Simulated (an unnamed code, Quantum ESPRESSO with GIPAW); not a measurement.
# Na2SO4 (Thenardite): NMR parameters from first principles

Wanted: NMR shieldings and quadrupolar couplings for each site of Na2SO4 (Thenardite).

**The experiment to be reproduced.** 23Na quadrupolar coupling 2.6 MHz and 23Na asymmetry η_Q 0.6, in “Improved Magnetization Transfers among Quadrupolar Nuclei in Two-Dimensional Homonuclear Correlation NMR Experiments Applied to Inorganic Network Structures” (2020; PMC7024165), quoting earlier work. Signs of C_Q are not measured.

Calculated with Quantum ESPRESSO with GIPAW 8.0dev (patched build); DFT, PBEsol, plane-wave PAW (pslibrary 1.0.0 recipes), scalar-relativistic, GIPAW; a patched development version of the program.

Most raw output is cut from this account.

**1. Set-up**

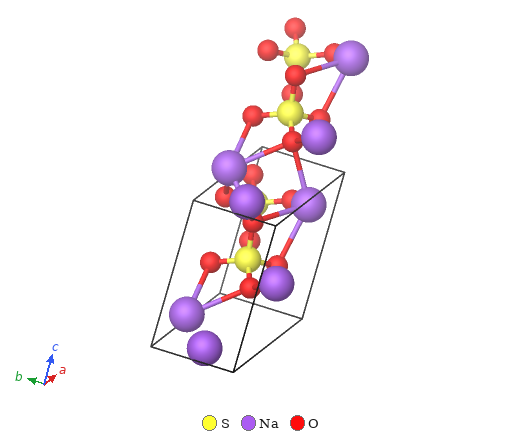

The cell as given, from a free direction (sulfur yellow, sodium purple, oxygen red). 1×1×2 cells are drawn. Bonds to atoms that aren't drawn are left out.

The cell is an entry of the Crystallography Open Database.

This structure had its atoms relaxed beforehand (DFT, PBEsol, plane-wave PAW, default files (PAW set soft_2), scalar-relativistic, the unnamed code), starting from the database entry, since shieldings follow bond lengths closely.

**2. The SCF step**

GIPAW is a response on top of the ground state, so the wavefunctions come first. Their errors pass straight into the induced current, hence the tight threshold. No empty states are asked for: the response is solved without them. The mesh has a spacing of 0.45 Å⁻¹ at most, and the FFT grid is set by hand so that the symmetry maps it on itself, as gipaw.x requires. The PAW files were made with ld1.x from the pslibrary 1.0.0 recipes, with GIPAW reconstruction switched on.

scf.in reads:

```
&control
  calculation = 'scf'
  prefix = 'x'
  outdir = './tmp/'
  pseudo_dir = './'
/
&system
  ibrav = 0
  nat = 14
  ntyp = 3
  ecutwfc = 75
  ecutrho = 450
  nbnd = 48
  nr1 = 108
  nr2 = 108
  nr3 = 108
/
&electrons
  conv_thr = 1.0d-10
  mixing_beta = 0.7
  electron_maxstep = 100
/
ATOMIC_SPECIES
  S 32.060 S.pbesol-n-kjpaw_psl.1.0.0-gipaw.UPF
  Na 22.990 Na.pbesol-spn-kjpaw_psl.1.0.0-gipaw.UPF
  O 15.999 O.pbesol-n-kjpaw_psl.1.0.0-gipaw.UPF
CELL_PARAMETERS angstrom
  0.00000000 4.91450000 6.15100000
  2.93400000 0.00000000 6.15100000
  2.93400000 4.91450000 0.00000000
ATOMIC_POSITIONS crystal
  S 0.50000000 0.50000000 0.50000000
  S 0.75000000 0.75000000 0.75000000
  Na 0.18554079 0.81445921 0.18554079
  Na 0.81445921 0.18554079 0.81445921
  Na 0.06445921 0.43554079 0.06445921
  Na 0.43554079 0.06445921 0.43554079
  O 0.48848894 0.37459210 0.33215354
  O 0.80476542 0.33215354 0.37459210
  O 0.33215354 0.80476542 0.48848894
  O 0.37459210 0.48848894 0.80476542
  O 0.76151106 0.87540790 0.91784646
  O 0.44523458 0.91784646 0.87540790
  O 0.91784646 0.44523458 0.76151106
  O 0.87540790 0.76151106 0.44523458
K_POINTS automatic
  3 3 3 0 0 0
```

Command:

```
$ mpirun -np 8 pw.x -nk 8 -in scf.in > scf.out
```

It converged in 38 cycles to an estimated accuracy of 4e-12 Ry, on 8 irreducible k-points.

**3. GIPAW: job nmr**

A uniform field breaks periodicity, so gipaw.x applies it as a wave of small q and takes the limit. It solves for the first-order states, builds the induced current and gets the field at each nucleus by Biot–Savart; the PAW spheres add what the smooth waves miss near the nuclei. pawproj makes the reconstruction use the PAW data sets' own projectors.

nmr.in reads:

```
&inputgipaw
  job = 'nmr'
  prefix = 'x'
  tmp_dir = './tmp/'
  restart_mode = 'from_scratch'
  verbosity = 'low'
  q_gipaw = 0.01
  spline_ps = .true.
  conv_threshold = 1.0d-14
  use_nmr_macroscopic_shape = .false.
  pawproj(1) = .true.
  pawproj(2) = .true.
  pawproj(3) = .true.
/
```

Command:

```
$ mpirun -np 8 gipaw.x -in nmr.in > nmr.out
```

The f-sum rule is met to 0.013 of 85.3 (0.02 %). Converged shieldings require that this miss be small, but a small miss does not prove them.

From the symmetric part of each tensor, with principal values σ11 ≤ σ22 ≤ σ33: σ_iso is their mean, the span is σ33 − σ11 and the skew 3(σ_iso − σ22)/span. (gipaw.x prints an anisotropy in another convention.)

```
site  atom no.  atoms in cell  σ_iso (ppm)  span (ppm)   skew
   S         1              2         96.2         5.5  -0.05
  Na         3              4        547.3        20.9   0.25
   O         7              8         82.8       135.2   0.87
```

The macroscopic shape term is switched off. For a spherical sample the valence susceptibility of this run would add about 7 ppm to every site, a rough estimate, since the susceptibility converges slowly and lacks part of the PAW terms. Differences within the crystal don't depend on it, but shieldings of different compounds can't be compared to better than a few ppm without it.

In this run the largest span is that of O (site symmetry 1), with principal values 34.8, 43.5 and 170.0 ppm. On O the most shielded direction lies along its short bond to S: a field along the bond can't mix the bonding orbital with those across it, so the paramagnetic term is smallest there.

How the isotropic values are made up (ppm). The core part is that of the free atom's core; bare is the current of the smooth valence states; the last two are what the PAW spheres add to the diamagnetic and the paramagnetic current:

```
site   core   bare  reconstruction, dia  reconstruction, para
   S  978.8  -59.2                 -4.3                -819.1
  Na  376.7  126.1                108.2                 -63.6
   O  270.5   23.0                 17.5                -228.3
```

**4. Quadrupolar couplings**

23Na, 17O and 33S have a quadrupole moment, which couples to the field gradient and broadens the lines. The gradient is a property of the ground-state density and needs no response; it is taken from a second code that counts the whole PAW charge. C_Q = eQV_zz/h, with Q = 0.104 barn for 23Na, -0.02558 barn for 17O, -0.0694 barn for 33S.

This step: DFT, PBEsol, plane-wave PAW, default files (PAW set soft_2), scalar-relativistic, field gradients (unnamed code), on the same atoms.

input.yaml reads:

```yaml
crystal:
  lattice:
    - [0.0, 4.9145, 6.151]
    - [2.934, 0.0, 6.151]
    - [2.934, 4.9145, 0.0]
  atoms:
    - { symbol: S, position: [0.5, 0.5, 0.5] }
    - { symbol: S, position: [0.75, 0.75, 0.75] }
    - { symbol: Na, position: [0.1855407905, 0.8144592095, 0.1855407905] }
    - { symbol: Na, position: [0.8144592095, 0.1855407905, 0.8144592095] }
    - { symbol: Na, position: [0.0644592095, 0.4355407905, 0.0644592095] }
    - { symbol: Na, position: [0.4355407905, 0.0644592095, 0.4355407905] }
    - { symbol: O, position: [0.488488937, 0.374592102, 0.3321535399] }
    - { symbol: O, position: [0.8047654211, 0.3321535399, 0.374592102] }
    - { symbol: O, position: [0.3321535399, 0.8047654211, 0.488488937] }
    - { symbol: O, position: [0.374592102, 0.488488937, 0.8047654211] }
    - { symbol: O, position: [0.761511063, 0.875407898, 0.9178464601] }
    - { symbol: O, position: [0.4452345789, 0.9178464601, 0.875407898] }
    - { symbol: O, position: [0.9178464601, 0.4452345789, 0.761511063] }
    - { symbol: O, position: [0.875407898, 0.761511063, 0.4452345789] }
kpoints:
  mp_grid: { grid: [4, 4, 4] }
scf:
  occupations: { method: fixed }
hamiltonian:
  xc: pbesol
output:
  forces: false
  stress: false
  efg: { quadrupole_moments_barn: { S: -0.0694, Na: 0.104, O: -0.02558 } }
```

Command:

```
$ dft run input.yaml --threads 8 --pin off --max-ram 16384MiB --backend cpu --events-out ev --progress --plain --runs-dir out
```

The job ended after 1.5 s (8 threads; peak memory 0.79 GiB; 8.9 s of CPU time).

The same from gipaw.x, job efg, which warns that it leaves out the neighbours' augmentation charge. V_zz in 10²¹ V/m²:

```
site  unnamed  gipaw.x  η_Q, first  η_Q, second
   S   0.316   -0.241        0.56         0.61
  Na  -1.090   -1.160        0.51         0.37
   O  13.118   12.495        0.10         0.13
```

Among gradients over 0.05 the ratio is farthest from one on S, even in sign; the first column is used below.

Among nuclei of half-integer spin the second-order effect is largest for 17O on O (spin 5/2, C_Q -8.11 MHz): at 9.4 T it moves the centre of gravity of the MAS line by -135 ppm from δ_iso, and by a quarter of that at twice the field, by δ_Q = −(3/40)(C_Q/ν0)²(1 + η²/3)[I(I+1) − 3/4]/[I²(2I−1)²] × 10⁶ ppm with ν0 = 54.3 MHz.

**5. From shieldings to shifts**

Covalently bonded atoms count as neighbours within 1.18 times the sum of their radii. Otherwise a cation's neighbours lie within 1.2 times its shortest bond (1.3 for large cations, each anion's radius taken off where they differ), and an anion's are the cations that count it.

```
site  atom no.  atoms in cell                     surroundings     bonds (Å)  σ_iso (ppm)  C_Q (MHz)   η_Q
   S         1              2                              SO4         1.492         96.2      -0.53  0.56
  Na         3              4                             NaO6  2.33 to 2.52        547.3      -2.74  0.51
   O         7              8  non-bridging on S; 4 neighbours  1.49 to 2.52         82.8      -8.11  0.10
```

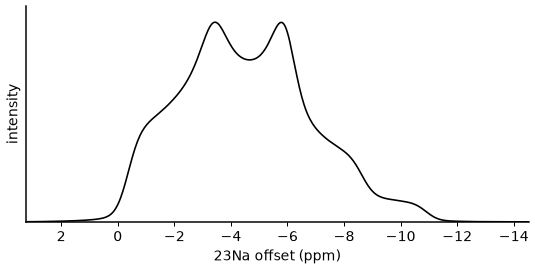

Simulated spectrum: 23Na fast MAS, 18.8 T (211.9 MHz), central transition to second order, lines broadened by 0.8 ppm; the axis counts ppm from the isotropic position of Na, as −Δσ; rigid lattice, with dipolar and J couplings and satellite transitions left out. Most prominent maxima (ppm: height): -3.4: 1.00, -5.8: 1.00.

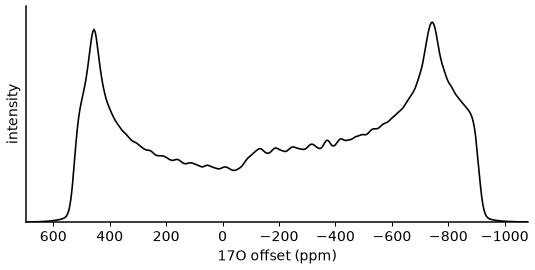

Simulated spectrum: 17O static powder, 7.05 T (40.7 MHz), central transition to second order, lines broadened by 29 ppm; the axis counts ppm from the isotropic position of O, as −Δσ; rigid lattice, with dipolar and J couplings and satellite transitions left out. Most prominent maxima (ppm: height): 456: 0.96, -744: 1.00.

**6. Result**

Each row names what was changed: the structure as given shows what the relaxation did.

Changes of σ_iso (ppm) against the run above (PBEsol, cutoffs 75 and 450 Ry, mesh 3×3×3).

```
               run  f-sum miss      S    Na      O
structure as given       0.012  +12.4  +1.3  +10.8
```

**7. Comparison with the measured values**

```
                       quantity  site  measured  calculated  difference
23Na quadrupolar coupling (MHz)    Na       2.6        2.74       +0.14
          23Na asymmetry η_Q ()    Na       0.6        0.51       -0.09
```

**8. Outcome**

- 23Na shielding without shape term: 547.3 ppm
- 23Na size of C_Q: 2.74 MHz
- 17O shielding without shape term: 82.8 ppm
- 17O size of C_Q: 8.11 MHz
- 33S shielding without shape term: 96.2 ppm
- 33S size of C_Q: 0.53 MHz

In words: 23Na has one site (NaO6), with isotropic shielding 547.3 ppm (shape term left out) and C_Q -2.74 MHz. A shift needs a reference, δ = σ_ref − σ, fixed on measured compounds; these shieldings lie outside the range that the measured compounds cover, so none is given. The couplings are off by up to 5.5 %, good for this level of theory. A finer mesh and a higher cutoff were not carried through on these files. In PBE checks against another PAW code, field gradients made this way came out 2 to 6 % larger on O (three silicas and corundum) and 10 % smaller on Al (corundum alone). This build of gipaw.x prints that it is not audited and that its numbers are no references by themselves. It also reports spline_ps as false although the input sets it; why was not traced. pw.x warned of eigenvalues not converged in some cycles of 1 ground-state run, which then met the threshold.

[Logs are printed without paths, hosts, clocks, repeated set-up lines and the standing remarks that a program may print on its own settings, such as how far it seeks lower states.]

[Hosts, paths, dates, database ids (printed as entryN), source tags and the programs' standing remarks are cut or masked in the printed files.]

[Where no reference line passes its bar on scatter, no shift is given, so a measured shift of this compound may stand uncompared.]
